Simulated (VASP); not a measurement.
# The crystal structure of Yb

Yb in the cubic space group Fm3̄m, with a = 5.426 Å. Cell and atoms were relaxed with PBE in VASP.

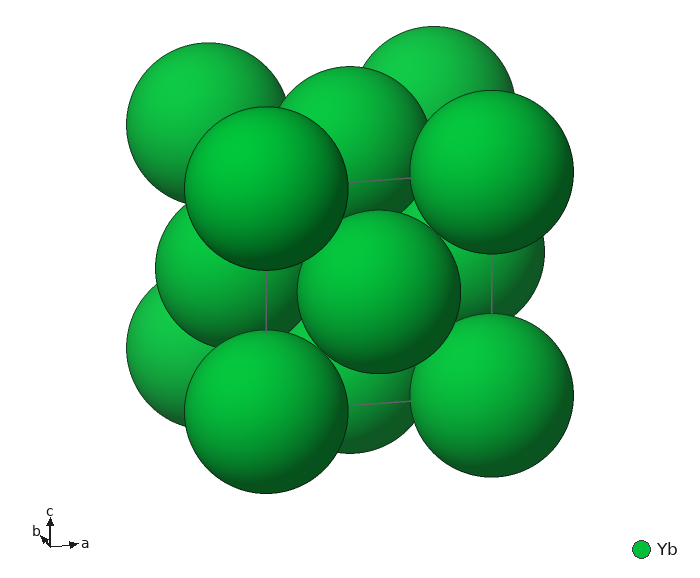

Balls are drawn so that nearest neighbours touch.

Each Yb has twelve Yb neighbours, 3.84 Å away, at the corners of a regular cuboctahedron.

The conventional cell holds 4 formula units in 159.8 Å³, which makes a density of 7.19 g/cm³.

Run time: 61 s on 4 MPI ranks of AMD EPYC 7R43 (Zen 3), shared host (VASP, cell relaxation, PBE, spin-polarised, Yb, 1 atom, k-mesh 16×16×16, cutoff 520 eV).
